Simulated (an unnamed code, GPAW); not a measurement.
# MoS3 (model structure): convergence and level of theory in optics, part 2 of 2

Settings are changed, step by step, from a base run on MoS3 (model structure). The structure is a model built here, which may or may not match a known phase. It was built so: All O replaced by S and W replaced by Mo in the Pm-3m structure of WO3. The cell is first relaxed with the unnamed code.

GPAW 26.7.0; DFT, PBE, plane-wave PAW (GPAW data sets), scalar-relativistic, RPA, optical limit.

So far. Step 3 (Ground state): There are states at the Fermi level within the smearing, so the occupations stay smeared and the carriers get a Drude term. Step 6 (Fewer bands): The most distinct maxima of the Im ε (base run) lie at 0.68 and 1.21 eV, the highest at 1.21 eV.

## 8. ALDA kernel

The adiabatic LDA kernel adds short-range exchange and correlation to the response; in crystals it binds no excitons.

This step: DFT, PBE, plane-wave PAW (GPAW data sets), scalar-relativistic, linear-response TDDFT with the ALDA kernel, optical limit (GPAW 26.7.0).

Contents of df.py:

```python
from gpaw.response.df import DielectricFunction

df = DielectricFunction('full.gpw', frequencies={'type': 'nonlinear', 'domega0': 0.03, 'omega2': 8},
                        ecut=30,
                        eta=0.05,
                        nbands=65,
                        rate=0.03,
                        txt='df.txt')
for direction in ['x']:
    df.get_dielectric_function(xc='ALDA', direction=direction, filename=f'df_{direction}.csv')
```

The run is started by

```console
> OMP_NUM_THREADS=1 python df.py
```

Output:

```text
Using integrator: PointIntegrator
NonLinearFrequencyDescriptor(from 0.000 to 93.938 eV, 535 points)
Nonperiodic BCs:  [False False False]
Using integrator: PointIntegrator
NonLinearFrequencyDescriptor(from 0.000 to 93.938 eV, 535 points)
Nonperiodic BCs:  [False False False]
Using integrator: PointIntegrator

Calculating chi0 body with:
    Ground state adapter containing:
    Number of spins: 1
    Number of kpoints: 512
    Number of irreducible kpoints: 35
    Number of completely occupied states: 13
    Number of partially occupied states: 21

[...]
Integral kind: spectral function wings

Calculating drude chi0 with:
    Number of frequency points:535
    Plasma frequency decay rate: 0.03 eV

    Ground state adapter containing:
    Number of spins: 1
    Number of kpoints: 512
    Number of irreducible kpoints: 35
    Number of completely occupied states: 13
    Number of partially occupied states: 21

Symmetries of q_c:
    Direct symmetries (Uq -> q): 48
    Indirect symmetries (TUq -> q): 0
In total 48 allowed symmetries.

35 groups of equivalent kpoints. 93.1640625% reduction.

Integral kind: intraband
Plasma frequency:
[[3.+0.j 0.+0.j 0.+0.j]
 [0.+0.j 3.+0.j 0.+0.j]
 [0.+0.j 0.+0.j 3.+0.j]]
```

Read-outs, printed or worked out from the files:

```
centre of weight of the strongest loss peak in the window : 21.40 eV
```

The Im ε has structure finer than the step of the table below, so its rows give means over 1 eV, whole bins alone (the curve runs from 0.305 to 25.0 eV). Peaks (eV: height): base run 0.7: 23.2, 1.2: 69.5; ALDA kernel 0.7: 23.4, 1.2: 70.0.

The runs together. Table of Im ε by photon energy; means over each step:

```
photon energy (eV)  base run  ALDA kernel
                 1      26.6         26.8
                 2      7.96         7.96
                 3      3.69         3.69
                 4      5.63         5.51
                 5      3.45         3.32
                 6      2.59         2.51
                 7      1.24         1.20
                 8      1.74         1.70
                 9      2.44         2.49
                10      2.14         2.35
                11      1.80         2.12
                12      1.20         1.55
                13      1.06         1.57
                14      1.16         1.56
                15      1.12         1.48
                16      1.13         1.41
                17     0.985         1.14
                18     0.871         1.04
                19     0.920        0.869
                20     0.657        0.539
                21     0.563        0.400
                22     0.462        0.267
                23     0.293        0.184
                24     0.300        0.229
```

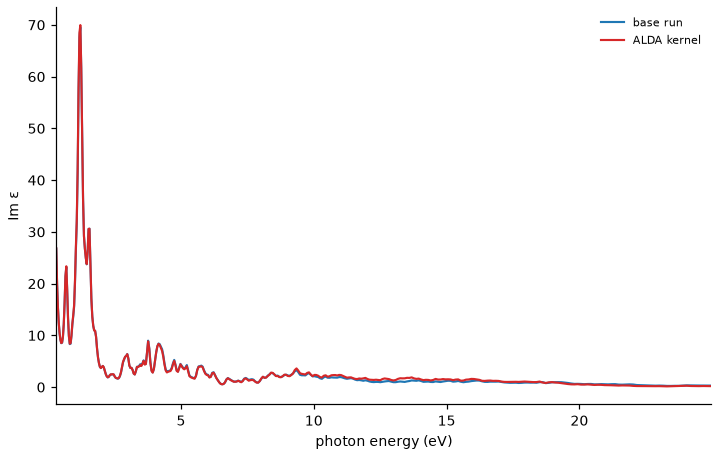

Im ε, plotted against photon energy.

The centre of weight of the strongest loss peak goes from 21.5 to 21.4 eV.

## 9. Tetrahedron sum

Tetrahedron integration interpolates energies linearly between mesh points.

This step: DFT, PBE, plane-wave PAW (GPAW data sets), scalar-relativistic, RPA, optical limit (GPAW 26.7.0).

Edit df.py of step 8 so:

```diff
@@ -6,2 +6,3 @@
                         nbands=65,
+                        integrationmode='tetrahedron integration',
                         rate=0.03,
@@ -9,2 +10,2 @@
 for direction in ['x']:
-    df.get_dielectric_function(xc='ALDA', direction=direction, filename=f'df_{direction}.csv')
+    df.get_dielectric_function(xc='RPA', direction=direction, filename=f'df_{direction}.csv')
```

The run is started by

```console
> OMP_NUM_THREADS=1 python df.py
```

Output:

```text
Using integrator: TetrahedronIntegrator
NonLinearFrequencyDescriptor(from 0.000 to 93.938 eV, 535 points)
Nonperiodic BCs:  [False False False]
Using integrator: TetrahedronIntegrator
NonLinearFrequencyDescriptor(from 0.000 to 93.938 eV, 535 points)
Nonperiodic BCs:  [False False False]
Using integrator: TetrahedronIntegrator

Calculating chi0 body with:
    Ground state adapter containing:
    Number of spins: 1
    Number of kpoints: 512
    Number of irreducible kpoints: 35
    Number of completely occupied states: 13
    Number of partially occupied states: 21

[...]
In total 48 allowed symmetries.

35 groups of equivalent kpoints. 93.1640625% reduction.

Calculating drude chi0 with:
    Number of frequency points:535
    Plasma frequency decay rate: 0.03 eV

    Ground state adapter containing:
    Number of spins: 1
    Number of kpoints: 512
    Number of irreducible kpoints: 35
    Number of completely occupied states: 13
    Number of partially occupied states: 21

Symmetries of q_c:
    Direct symmetries (Uq -> q): 48
    Indirect symmetries (TUq -> q): 0
In total 48 allowed symmetries.

35 groups of equivalent kpoints. 93.1640625% reduction.

Plasma frequency:
[[3.97+0.j 0.  +0.j 0.  +0.j]
 [0.  +0.j 3.97+0.j 0.  +0.j]
 [0.  +0.j 0.  +0.j 3.97+0.j]]
```

Numbers from this step:

* centre of weight of the strongest loss peak in the window: 21.63 eV

The tetrahedron sum gives smoother curves; where it departs from the point sum, at least one of the two isn't converged on this mesh.

The Im ε has structure finer than the step of the table below, so its rows give means over 1 eV, whole bins alone (the curve runs from 0.305 to 25.0 eV). Peaks (eV: height): base run 0.7: 23.2, 1.2: 69.5; tetrahedron sum 1.2: 49.5.

The runs together. Im ε against photon energy; means over each step:

```
photon energy (eV)  base run  tetrahedron sum
                 1      26.6             26.6
                 2      7.96             11.2
                 3      3.69             2.95
                 4      5.63             5.03
                 5      3.45             4.56
                 6      2.59             2.23
                 7      1.24             1.55
                 8      1.74             1.87
                 9      2.44             2.45
                10      2.14             2.24
                11      1.80             1.81
                12      1.20             1.24
                13      1.06             1.09
                14      1.16             1.17
                15      1.12             1.12
                16      1.13             1.12
                17     0.985            0.979
                18     0.871            0.871
                19     0.920            0.923
                20     0.657            0.658
                21     0.563            0.568
                22     0.462            0.468
                23     0.293            0.291
                24     0.300            0.297
```

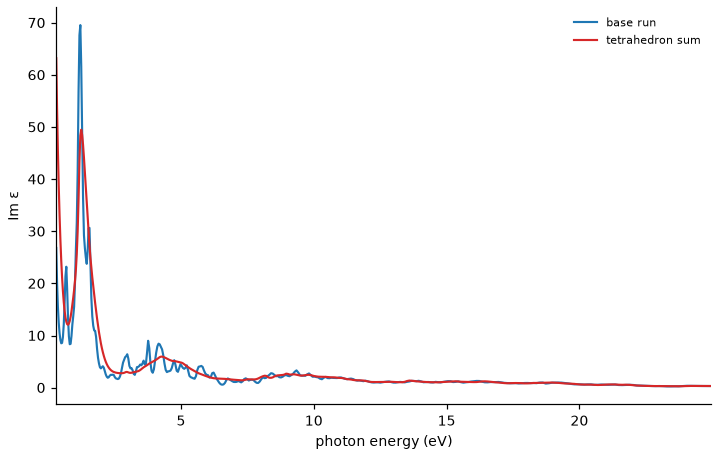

Im ε, plotted against photon energy.

The centre of weight of the strongest loss peak goes from 21.5 to 21.6 eV.

## 10. Results

| Property | Result |
| --- | --- |
| centre of weight of the strongest loss peak in the window, first axis | 21.5 eV |

What this shows: The centre of weight of the loss peak changes by under 1 % in “ALDA kernel” and “tetrahedron sum”. The carriers' damping of 0.03 eV is typed, not computed; it shapes the response at the lowest energies. The run has no spin polarisation; magnetic order or correlation, untested here, could change the spectrum. In this version of GPAW the matrix elements of the optical limit are incomplete, which can lower ε − 1 by up to a tenth where first-row anions or d states rule, and shift it by more in d metals. GPAW's carrier term has the form −ωp²/(ω + i·rate)², which damps like twice the rate and fails at low energy, so the curves leave the lowest energies out. In the base run the sum runs over mesh points 0.17 Å⁻¹ apart with no interpolation, so peaks are partly noise of the mesh, and the Drude plasma energy, a sum over the Fermi surface, isn't converged.

[Machine, clock and banner lines and Python warnings are left out of the logs.]

[Logs are printed without paths, hosts, clocks, repeated set-up lines and the standing remarks that a program may print on its own settings, such as how far it seeks lower states.]

[Hosts, paths, dates, database ids (printed as entryN), source tags and the programs' standing remarks are cut or masked in the printed files.]
